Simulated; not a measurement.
# CH2AlCl2F: single points with varied inputs, part 2 of 2

Gaussian basis; the settings change from run to run. The steps go on from the part before.

## Step 7: r2SCANh/x2c-TZVPPall

This run has atoms shaken by 0.03 Å, density fitting with cc-pVTZ-jkfit.

Contents of in.yaml:

```yaml
crystal:
  periodic: [false, false, false]
  atoms:
    - {symbol: F, position_ang: [-1.850550, -0.586343, 0.462117]}
    - {symbol: C, position_ang: [-0.752780, -0.682950, -0.181983]}
    - {symbol: Al, position_ang: [0.918462, 0.388157, 0.433746]}
    - {symbol: Cl, position_ang: [-0.990709, -1.432430, -1.647644]}
    - {symbol: Cl, position_ang: [-0.359816, 1.783283, -0.667450]}
    - {symbol: H, position_ang: [0.900797, 0.621992, 1.969579]}
    - {symbol: H, position_ang: [2.187518, -0.175867, -0.424643]}
basis:
  gaussian: {orbitals: x2c-TZVPPall, fitting: {mean_field: cc-pVTZ-jkfit}}
hamiltonian: {xc: {name: r2SCANh}}
output: {forces: true}
```

Launch:

```console
> dft run in.yaml --threads 2 --pin off --events-out ev --progress --plain --max-ram 4352MiB
```

What it wrote:

```text
Functional definition: r2SCANh
  name "r2SCANh"
  cite "Bursch, Neugebauer, Ehlert & Grimme, J. Chem. Phys. 156, 134105 (2022) doi:10.1063/5.0086040"
  cite "Furness, Kaplan, Ning, Perdew & Sun, J. Phys. Chem. Lett. 11, 8208 (2020) doi:10.1021/acs.jpclett.0c02405"
  cite "Furness, Kaplan, Ning, Perdew & Sun, J. Phys. Chem. Lett. 11, 9248 (2020) doi:10.1021/acs.jpclett.0c03077"
  parent r2scan
  parameter a = 0.1
  parameter k0 = 0.174
  parameter k1 = 0.065
  parameter a1 = 4.9479
  exchange = (1 - a)*r2scan_x(k0 = k0, k1 = k1, a1 = a1) + a*exact_x
  correlation = r2scan_c
581 factors; integrals over basis functions are off by at most 1.4e0 eV
mean field evaluation 1: about -35516.7075 eV, gradient 2.5e1 eV
mean field evaluation 2: about -35515.8920 eV, gradient 3.3e1 eV
mean field evaluation 4: about -35518.2243 eV, gradient 2.5e0 eV
mean field evaluation 8: about -35518.2363 eV, gradient 3.9e-2 eV
mean field evaluation 16: about -35518.2363 eV, gradient 2.7e-5 eV
mean field -35518.23633966 eV, -1305.2711103573 hartree, gradient 2.7e-5 eV, S^2 0.000000; 0 other end points of the search recorded, 0 dependent functions left out
the calculation of the forces begins
reference -35518.23635036 eV, -1305.2711107505 hartree; 32, 32 occupied and 184, 184 virtual orbitals, 581 factors
Total energy: -35518.23635036 eV, -1305.2711107505 hartree
Relativity: scalar
Atom 0 at    -1.850550    -0.586343     0.462117 Å, force    -0.778849    -0.087001     0.519023 eV/Å
Atom 1 at    -0.752780    -0.682950    -0.181983 Å, force     0.718520     0.479157     0.347640 eV/Å
Atom 2 at     0.918462     0.388157     0.433746 Å, force     0.559284    -0.484446    -0.711056 eV/Å
Atom 3 at    -0.990709    -1.432430    -1.647644 Å, force    -0.009970    -0.407542    -0.705814 eV/Å
Atom 4 at    -0.359816     1.783283    -0.667450 Å, force    -0.000184     0.221230    -0.130054 eV/Å
Atom 5 at     0.900797     0.621992     1.969579 Å, force    -0.002712     0.006332     0.302592 eV/Å
Atom 6 at     2.187518    -0.175867    -0.424643 Å, force    -0.486090     0.272268     0.377669 eV/Å
Dipole moment:    -0.333204    -0.496681    -0.142769 e Å
```

Run time: 7.5 s. Hardware: 2 threads of Arm Neoverse V1, shared host; peak memory 0.35 GiB.

Largest force 1.026 eV/Å, dipole 2.95 D.

## Step 8: r2SCAN0/STO-3G

Set apart from the defaults: charge -1, multiplicity 2, atoms shaken by 0.08 Å, the search for lower states set to light.

Contents of in.yaml:

```yaml
crystal:
  periodic: [false, false, false]
  atoms:
    - {symbol: F, position_ang: [-1.894706, -0.525251, 0.390666]}
    - {symbol: C, position_ang: [-0.816044, -0.749340, -0.122482]}
    - {symbol: Al, position_ang: [1.034177, 0.544998, 0.309998]}
    - {symbol: Cl, position_ang: [-0.920209, -1.445412, -1.661653]}
    - {symbol: Cl, position_ang: [-0.332524, 1.830959, -0.770450]}
    - {symbol: H, position_ang: [0.936780, 0.619808, 1.990526]}
    - {symbol: H, position_ang: [2.264532, -0.176960, -0.389809]}
basis:
  gaussian: {orbitals: STO-3G}
total_charge: -1
magnetization: {spin_polarized: true, initial_magnetization: 1}
hamiltonian: {xc: {name: r2SCAN0}}
scf: {lower_state_search: light}
```

Same command.

What it wrote:

```text
Functional definition: r2SCAN0
  name "r2SCAN0"
  cite "Bursch, Neugebauer, Ehlert & Grimme, J. Chem. Phys. 156, 134105 (2022) doi:10.1063/5.0086040"
  cite "Furness, Kaplan, Ning, Perdew & Sun, J. Phys. Chem. Lett. 11, 8208 (2020) doi:10.1021/acs.jpclett.0c02405"
  cite "Furness, Kaplan, Ning, Perdew & Sun, J. Phys. Chem. Lett. 11, 9248 (2020) doi:10.1021/acs.jpclett.0c03077"
  parent r2scan
  parameter a = 0.25
  parameter k0 = 0.174
  parameter k1 = 0.065
  parameter a1 = 4.9479
  exchange = (1 - a)*r2scan_x(k0 = k0, k1 = k1, a1 = a1) + a*exact_x
  correlation = r2scan_c
461 factors; integrals over basis functions are off by at most 3.7e-5 eV
mean field evaluation 1: about -35016.3897 eV, gradient 1.8e1 eV
mean field evaluation 2: about -35018.7794 eV, gradient 1.0e1 eV
mean field evaluation 4: about -35019.7157 eV, gradient 3.3e-1 eV
mean field evaluation 8: about -35019.7316 eV, gradient 1.3e-2 eV
mean field evaluation 16: about -35019.7316 eV, gradient 4.6e-5 eV
mean field -35019.73163407 eV, -1286.9514003256 hartree, gradient 4.6e-5 eV, S^2 0.756113; 0 other end points of the search recorded, 0 dependent functions left out
reference -35019.73163830 eV, -1286.9514004810 hartree; 33, 32 occupied and 6, 7 virtual orbitals, 461 factors
Total energy: -35019.73163830 eV, -1286.9514004810 hartree
```

It took 2.7 s on 2 threads of Arm Neoverse V1, shared host.

⟨S²⟩ 0.756.

## Step 9: LC-wPBE/def2-SVP

Contents of in.yaml:

```yaml
crystal:
  periodic: [false, false, false]
  atoms:
    - {symbol: F, position_ang: [-1.866685, -0.613411, 0.522361]}
    - {symbol: C, position_ang: [-0.768667, -0.663580, -0.143685]}
    - {symbol: Al, position_ang: [0.931425, 0.395397, 0.391456]}
    - {symbol: Cl, position_ang: [-0.992075, -1.467989, -1.608114]}
    - {symbol: Cl, position_ang: [-0.323690, 1.816543, -0.731149]}
    - {symbol: H, position_ang: [0.921204, 0.628416, 1.955774]}
    - {symbol: H, position_ang: [2.159890, -0.163373, -0.432343]}
basis:
  gaussian: {orbitals: def2-SVP}
hamiltonian: {xc: {name: LC-wPBE}}
```

The command is unchanged.

What it wrote:

```text
Functional definition: LC-wPBE
  name "LC-wPBE"
  cite "Vydrov & Scuseria, J. Chem. Phys. 125, 234109 (2006) doi:10.1063/1.2409292"
  cite "Heyd & Scuseria, J. Chem. Phys. 120, 7274 (2004) doi:10.1063/1.1668634"
  cite "Ernzerhof & Perdew, J. Chem. Phys. 109, 3313 (1998) doi:10.1063/1.476928"
  cite "Perdew, Burke & Ernzerhof, Phys. Rev. Lett. 77, 3865 (1996) doi:10.1103/PhysRevLett.77.3865"
  parent pbe
  parameter omega = 0.4/bohr
  exchange = pbe_x_sr(omega) + exact_x_lr(omega)
  correlation = pbe_c
1005 factors; their error is unknown
307 factors; integrals over basis functions are off by at most 2.3e-5 eV
mean field evaluation 1: about -35401.9016 eV, gradient 2.7e1 eV
mean field evaluation 2: about -35402.3353 eV, gradient 2.7e1 eV
mean field evaluation 4: about -35403.7060 eV, gradient 1.5e0 eV
mean field evaluation 8: about -35403.7202 eV, gradient 4.1e-2 eV
mean field evaluation 16: about -35403.6577 eV, gradient 8.6e-5 eV
mean field -35403.65767380 eV, -1301.0604220510 hartree, gradient 6.5e-6 eV, S^2 0.000000; 0 other end points of the search recorded, 0 dependent functions left out
reference -35403.65767381 eV, -1301.0604220513 hartree; 32, 32 occupied and 60, 60 virtual orbitals, 1005 factors
Total energy: -35403.65767381 eV, -1301.0604220513 hartree
```

It took 1.8 s on 2 threads of Arm Neoverse V1, shared host.

## Step 10: B97/STO-3G

Set apart from the defaults: a grid of angular degree 11, a point charge of 2.00 e beside it, high accuracy, the search for lower states set to full.

in.yaml, as its differences from that of step 9:

```diff
@@ -11,3 +11,6 @@
 basis:
-  gaussian: {orbitals: def2-SVP}
-hamiltonian: {xc: {name: LC-wPBE}}
+  gaussian: {orbitals: STO-3G, final_grid: {core_spheres: 5, valence_spheres: 4, degree: 11}, point_charges: [{charge: 2.00, position_ang: [4.731, -0.670, -0.271]}]}
+hamiltonian: {xc: {name: B97}}
+accuracy: high
+scf: {lower_state_search: full}
+output: {forces: true}
```

Same command.

What it wrote:

```text
Functional definition: B97
  name "B97"
  cite "Becke, J. Chem. Phys. 107, 8554 (1997) doi:10.1063/1.475007"
  parameter cx = 0.1943
  parameter cx0 = 0.8094
  parameter cx1 = 0.5073
  parameter cx2 = 0.7481
  parameter css0 = 0.1737
  parameter css1 = 2.3487
  parameter css2 = -2.4868
  parameter cos0 = 0.9454
  parameter cos1 = 0.7471
  parameter cos2 = -4.5961
  exchange = spin_sum(e_x_unif_s*poly(b97_u_x, cx0, cx1, cx2)) + cx*exact_x
  correlation = spin_sum(e_c_pw_same_spin*poly(b97_u_same, css0, css1, css2))
      + integral(e_c_pw_opposite_spin*poly(b97_u_opposite, cos0, cos1, cos2))
791 factors; integrals over basis functions are off by at most 2.3e-8 eV
mean field evaluation 1: about -35016.6159 eV, gradient 3.0e1 eV
mean field evaluation 2: about -35016.5627 eV, gradient 3.0e1 eV
mean field evaluation 4: about -35020.1515 eV, gradient 8.8e0 eV
mean field evaluation 8: about -35020.6238 eV, gradient 1.7e-1 eV
mean field evaluation 16: about -35020.6239 eV, gradient 1.6e-6 eV
mean field -35020.62388578 eV, -1286.9841899709 hartree, gradient 2.3e-8 eV, S^2 0.000000; 0 other end points of the search recorded, 0 dependent functions left out
the calculation of the forces begins
reference -35020.62388626 eV, -1286.9841899886 hartree; 32, 32 occupied and 7, 7 virtual orbitals, 791 factors
Total energy: -35020.62388626 eV, -1286.9841899886 hartree
Atom 0 at    -1.866685    -0.613411     0.522361 Å, force    -2.493791     0.419507     1.752178 eV/Å
Atom 1 at    -0.768667    -0.663580    -0.143685 Å, force     3.625239     2.194103     2.849611 eV/Å
Atom 2 at     0.931425     0.395397     0.391456 Å, force    -1.380077     0.061404     0.533185 eV/Å
Atom 3 at    -0.992075    -1.467989    -1.608114 Å, force    -0.451930    -2.301857    -4.438340 eV/Å
Atom 4 at    -0.323690     1.816543    -0.731149 Å, force     0.623917    -0.480378     0.256731 eV/Å
Atom 5 at     0.921204     0.628416     1.955774 Å, force     0.516710    -0.355725    -1.709343 eV/Å
Atom 6 at     2.159890    -0.163373    -0.432343 Å, force     0.254415     0.297743     0.918605 eV/Å
Dipole moment:    -0.604550    -0.512429     0.302105 e Å
```

Run time: 1.1 s. Hardware: 2 threads of Arm Neoverse V1, shared host.

Largest force 5.107 eV/Å, dipole 4.07 D.

## Step 11: All runs side by side

| level | charge | multiplicity | geometry | functions | energy (eV) | time |
| --- | --- | --- | --- | --- | --- | --- |
| B3LYP/def2-mTZVP | 0 | 1 | relaxed | 110 | -35431.780 | 2.3 s |
| SPW92/ANO-RCC-VTZP | 0 | 1 | relaxed | 190 | -35385.763 | 3.8 min |
| wB97/STO-3G | 0 | 1 | relaxed | 39 | -35024.016 | 2.5 s |
| B3LYP5/def2-TZVPD | 0 | 3 | shaken | 230 | -35422.445 | 64 s |
| wPBEh/cc-pVTZ | 0 | 1 | relaxed | 190 | -35417.477 | 7 s |
| r2SCANh/x2c-TZVPPall | 0 | 1 | shaken | 216 | -35518.236 | 7.5 s |
| r2SCAN0/STO-3G | -1 | 2 | shaken | 39 | -35019.732 | 2.7 s |
| LC-wPBE/def2-SVP | 0 | 1 | relaxed | 92 | -35403.658 | 1.8 s |
| B97/STO-3G | 0 | 1 | relaxed, point charge | 39 | -35020.624 | 1.1 s |

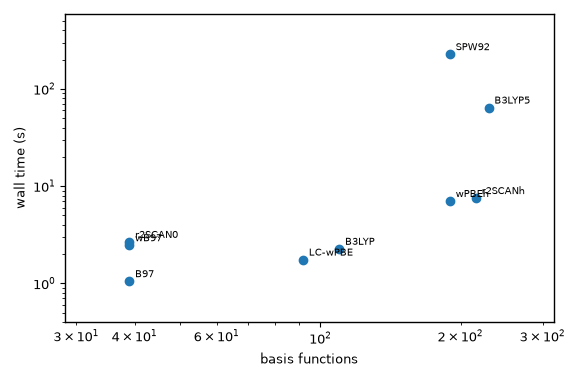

Wall time against the number of basis functions (shared host).

## Step 12: Summary of results

This closing draws on all 2 parts.

```
                                         quantity                        value
                                             runs                            9
                                         quickest            B97/STO-3G, 1.1 s
                                          slowest  SPW92/ANO-RCC-VTZP, 3.8 min
spread of total energies, same state and geometry                     407.8 eV
                  dipole, same state and geometry               2.74 to 3.98 D
```

What this shows: SPW92/ANO-RCC-VTZP took 216 times as long as B97/STO-3G. The jobs differ in tasks and options as well as level. The totals spread over 408 eV; they can't be compared across methods or bases. Some of these runs are scalar-relativistic and others not, which shifts the totals of all-electron atoms past neon by eV; core potentials, where a basis has them, take the core out of the total altogether. At the PBE0-D4/def2-TZVP geometry and in the same state, runs without warnings or point charges leave forces up to 4.59 eV/Å (wB97/STO-3G). At that geometry and state the dipole changes by 45 % between the lowest and highest value.
